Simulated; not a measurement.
**What a change does: single-point calculation on BN**

System: BN (2 atoms in the cell).
Method of run A: DFT PBE+D3(BJ), scalar-relativistic, plane waves, PAW, no spin polarisation.

The structure derives from a Materials Project entry. Text and figures count atoms from 1; the logs count them from 0 in places.

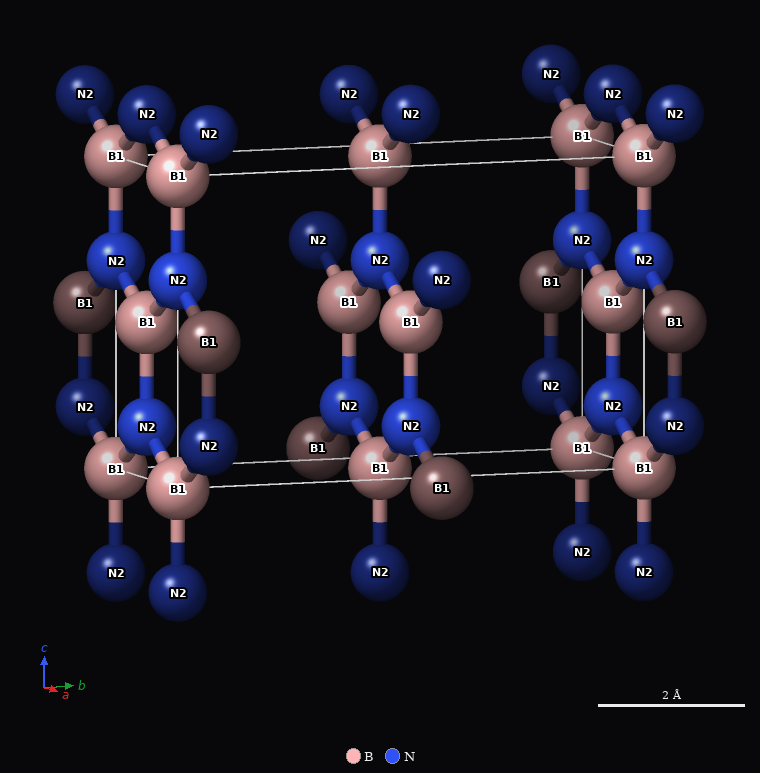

Fig. 1: The input geometry (ball-and-stick view of the cell 4 times as large as that of the calculation, set on its symmetry axes, seen slightly off an axis; neighbours outside the cell are drawn fainter; atoms are numbered from 1 in the order of the input). Near neighbours in the crystal (not all of them lie inside the picture): B has 3 N at 1.42 to 1.44 Å; N has 3 B at 1.42 to 1.44 Å.

The input, run A:
```yaml
crystal:
  lattice:
    - [0.0, 3.4254095134, 2.16609124]
    - [1.226599458, 0.0, 2.16609124]
    - [1.226599458, 3.4254095134, 0.0]
  atoms:
    - { symbol: B, position: [4.865e-05, 4.865e-05, 0.99995135] }
    - { symbol: "N", position: [0.66665134, 0.66665134, 0.33334866] }
basis:
  ecutwfc: 420
kpoints:
  mp_grid: { grid: [12, 12, 12] }
hamiltonian:
  xc: pbe
  dispersion: d3bj
scf:
  occupations: { method: gaussian, width: 0.05 }
output:
  forces: true
  stress: true
  eigenvalues: true
```

Launched with:
```bash
dft run input.yaml --threads 1 --pin off --max-ram 1228MiB --backend cpu --events-out ev --progress --plain --runs-dir out
```

Hardware: 1 thread of an Arm (aarch64) CPU, shared host.

Output, shortened to warnings, some set-up lines, iterations and results (run A):
```
Basis set: ecut = 420 eV, 333 PW (Γ), exchange–correlation on 60×36×50 points (8 copies of the dense FFT grid, shifted against one another)
Symmetry: 4 space group operations
k-points: 280 of 1728 (time reversal used)
Initial density: superposition of atomic densities (neutral atoms: chi_scale 0, normalization atom), corrected by the library's trained network
[...]
SCF iter   1: F=—  HF=-542.654771 eV  |F-HF|=—  |Δ(HF+E_count)|=         —  Δρ=1.65e-3  dr2=2.25e-4  ethr=1.77e-3  ⟨swp⟩=4.1  Hψ=14675  notcnv=0
SCF iter   2: F=—  HF=-542.655742 eV  |F-HF|=—  |Δ(HF+E_count)|=   9.71e-4  Δρ=8.17e-4  dr2=2.86e-5  ethr=2.82e-6  ⟨swp⟩=2.0  Hψ=5600  notcnv=0
SCF iter   3: F=—  HF=-542.655917 eV  |F-HF|=—  |Δ(HF+E_count)|=   1.75e-4  Δρ=3.93e-4  dr2=5.65e-6  ethr=3.57e-7  ⟨swp⟩=2.1  Hψ=3146  notcnv=0
SCF iter   4: F=—  HF=-542.655974 eV  |F-HF|=—  |Δ(HF+E_count)|=   5.69e-5  Δρ=4.38e-5  dr2=1.35e-7  ethr=7.06e-8  ⟨swp⟩=2.0  Hψ=3334  notcnv=0
SCF iter   5: F=-542.655974 eV  HF=-542.655974 eV  |F-HF|=2.59e-8  |Δ(HF+E_count)|=   5.63e-7  Δρ=1.04e-5  dr2=5.90e-9  ethr=1.69e-9  ⟨swp⟩=2.0  Hψ=3261  notcnv=0
SCF iter   6: F=-542.655974 eV  HF=-542.655974 eV  |F-HF|=1.05e-10  |Δ(HF+E_count)|=   2.83e-8  Δρ=6.37e-7  dr2=3.79e-11  ethr=7.38e-11  ⟨swp⟩=1.6  Hψ=7039  notcnv=0
SCF 1 converged in 6 iterations: F = -542.655974 eV  dr2 = 3.79e-11
SCF converged after 6 iterations
Free energy (F): -542.655974 eV
Harris-Foulkes:  -542.655974 eV  (|F-HF|=1.05e-10)
Internal energy: -542.655974 eV  (E = F + TS)
E sigma→0 (E₀):  -542.655974 eV
Fermi energy:    6.618709 eV
--- Per-component energies (eV) ---
  E_band       = -20.711162
  E_kinetic    = 185.059917
  E_local      = -366.423783  (includes V_loc(G=0)·N_el)
  E_nonlocal   = 58.198191
  E_hartree    = 120.209035
  E_xc         = -92.598579
  E_vxc        = -114.900334  (∫ρ·V_xc dr)
  E_paw        = -207.017982  (= ΣΔE_a)
  E_vpaw       = -23.063359  (= ΣTr[D̂ρ^β])
  E_aug_tail   = 0.000099  (compensation charges beyond the density's cutoff)
  E_ewald      = -239.805097
  E_disp       = -0.277776  (pairwise vdW)
  E_smearing   = -0.000000  (= −TS)
  E_closure    = 0.000000  (closes the sum)
  Σ components = -542.655974   (vs F -542.655974, Δ=0.00e0)
--- Forces (eV/Å), atoms counted from 1 ---
  atom   1  B      0.00000000     0.00000000    -0.28167406
  atom   2  N      0.00000000     0.00000000     0.28167732
  max |Σ_I F_I| component: 3.26e-6 eV/Å
--- Stress (GPa, compression-positive) ---
       20.769459       0.000000       0.000000
        0.000000      -0.694568       0.000000
        0.000000       0.000000       5.210671
  P = ⅓ Tr σ = 8.4285 GPa (84.285 kbar)
```

For run B the input was changed thus:
```diff
-    - [0.0, 3.4254095134, 2.16609124]
-    - [1.226599458, 0.0, 2.16609124]
-    - [1.226599458, 3.4254095134, 0.0]
+    - [0.0, 3.4603626717, 2.16609124]
+    - [1.239115779, 0.0, 2.16609124]
+    - [1.239115779, 3.4603626717, 0.0]
```

Predict how the results change.

With the same functional and potentials, run B lies 8.7 meV per atom lower. The gap on the mesh goes from 3.74 to 3.80 eV. The pressure goes from 8.43 to 4.46 GPa. The largest force goes from 0.282 to 0.126 eV/Å. The volume per atom goes from 9.10 to 9.29 Å³. The number of SCF iterations is the same. The plane waves at Γ go from 333 to 345.

Output, shortened to warnings, some set-up lines, iterations and results (run B):
```
Basis set: ecut = 420 eV, 345 PW (Γ), exchange–correlation on 60×36×50 points (8 copies of the dense FFT grid, shifted against one another)
Symmetry: 4 space group operations
k-points: 280 of 1728 (time reversal used)
Initial density: superposition of atomic densities (neutral atoms: chi_scale 0, normalization atom), corrected by the library's trained network
[...]
SCF iter   1: F=—  HF=-542.672216 eV  |F-HF|=—  |Δ(HF+E_count)|=         —  Δρ=1.68e-3  dr2=2.21e-4  ethr=1.77e-3  ⟨swp⟩=4.1  Hψ=14678  notcnv=0
SCF iter   2: F=—  HF=-542.673172 eV  |F-HF|=—  |Δ(HF+E_count)|=   9.56e-4  Δρ=8.44e-4  dr2=3.13e-5  ethr=2.76e-6  ⟨swp⟩=2.0  Hψ=5600  notcnv=0
SCF iter   3: F=—  HF=-542.673328 eV  |F-HF|=—  |Δ(HF+E_count)|=   1.56e-4  Δρ=4.37e-4  dr2=6.20e-6  ethr=3.91e-7  ⟨swp⟩=2.3  Hψ=3264  notcnv=0
SCF iter   4: F=—  HF=-542.673388 eV  |F-HF|=—  |Δ(HF+E_count)|=   5.96e-5  Δρ=1.41e-4  dr2=7.70e-7  ethr=7.75e-8  ⟨swp⟩=2.1  Hψ=3234  notcnv=0
SCF iter   5: F=-542.673397 eV  HF=-542.673396 eV  |F-HF|=2.68e-7  |Δ(HF+E_count)|=   8.17e-6  Δρ=3.07e-5  dr2=6.05e-8  ethr=9.62e-9  ⟨swp⟩=2.0  Hψ=3314  notcnv=0
SCF iter   6: F=-542.673397 eV  HF=-542.673397 eV  |F-HF|=5.08e-9  |Δ(HF+E_count)|=   2.85e-7  Δρ=3.56e-6  dr2=6.45e-10  ethr=7.56e-10  ⟨swp⟩=2.5  Hψ=8125  notcnv=0
SCF 1 converged in 6 iterations: F = -542.673397 eV  dr2 = 6.45e-10
SCF converged after 6 iterations
Free energy (F): -542.673397 eV
Harris-Foulkes:  -542.673397 eV  (|F-HF|=5.08e-9)
Internal energy: -542.673397 eV  (E = F + TS)
E sigma→0 (E₀):  -542.673397 eV
Fermi energy:    6.437836 eV
--- Per-component energies (eV) ---
  E_band       = -21.965135
  E_kinetic    = 184.250308
  E_local      = -370.005492  (includes V_loc(G=0)·N_el)
  E_nonlocal   = 58.016890
  E_hartree    = 121.686279
  E_xc         = -92.400525
  E_vxc        = -114.642253  (∫ρ·V_xc dr)
  E_paw        = -206.922314  (= ΣΔE_a)
  E_vpaw       = -22.957464  (= ΣTr[D̂ρ^β])
  E_aug_tail   = 0.000099  (compensation charges beyond the density's cutoff)
  E_ewald      = -237.027069
  E_disp       = -0.271572  (pairwise vdW)
  E_smearing   = -0.000000  (= −TS)
  E_closure    = 0.000000  (closes the sum)
  Σ components = -542.673397   (vs F -542.673397, Δ=0.00e0)
--- Forces (eV/Å), atoms counted from 1 ---
  atom   1  B     -0.00000000     0.00000000    -0.12614136
  atom   2  N      0.00000000    -0.00000000     0.12613946
  max |Σ_I F_I| component: 1.91e-6 eV/Å
--- Stress (GPa, compression-positive) ---
       10.844009       0.000000       0.000000
        0.000000      -0.870225      -0.000000
        0.000000      -0.000000       3.401467
  P = ⅓ Tr σ = 4.4584 GPa (44.584 kbar)
```

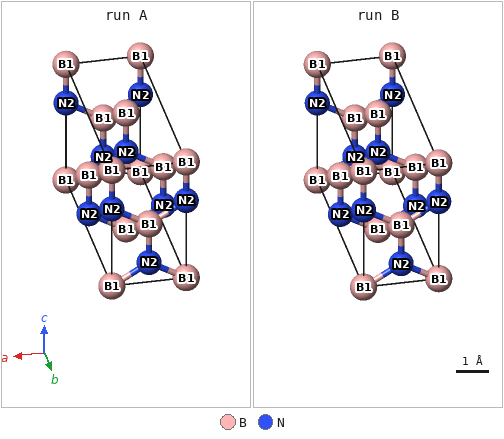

Fig. 2: The two input geometries at one scale (ball-and-stick view of the cell 4 times as large as that of the calculation, set on its symmetry axes, seen at an oblique angle). The atoms keep their places relative to the cell (all moves are under 0.005 Å). The drawn cell changes as follows: a 2.453 → 2.478 Å (+1.0 %), b 6.851 → 6.921 Å (+1.0 %), c stays at 4.332 Å; the volume changes by +2.1 %. Among the contacts that change: B1–N2 1.423 → 1.434 Å.

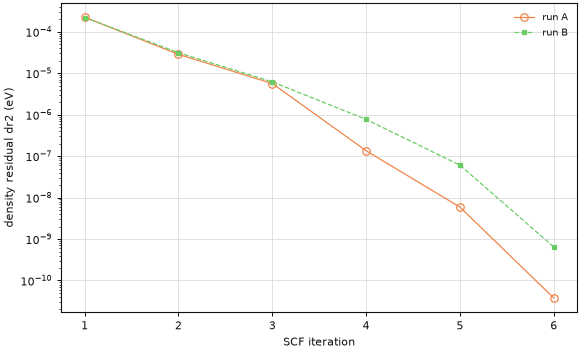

Fig. 3: Convergence of the two runs: density residual dr2 against the SCF iteration. Run A takes 6 iterations in all, and run B takes 6.

The two runs side by side:

| quantity | run A | run B |
| --- | --- | --- |
| outcome | converged | converged |
| free energy per atom (eV) | −271.3280 | −271.3367 |
| gap on the mesh (eV) | 3.74 | 3.80 |
| pressure (GPa) | 8.43 | 4.46 |
| volume per atom (Å³) | 9.10 | 9.29 |
| largest force (eV/Å) | 0.282 | 0.126 |
| SCF iterations | 6 | 6 |
| irreducible k-points | 280 | 280 |
| plane waves at Γ | 333 | 345 |
| wall time (shared host) | 5.2 s | 5.5 s |
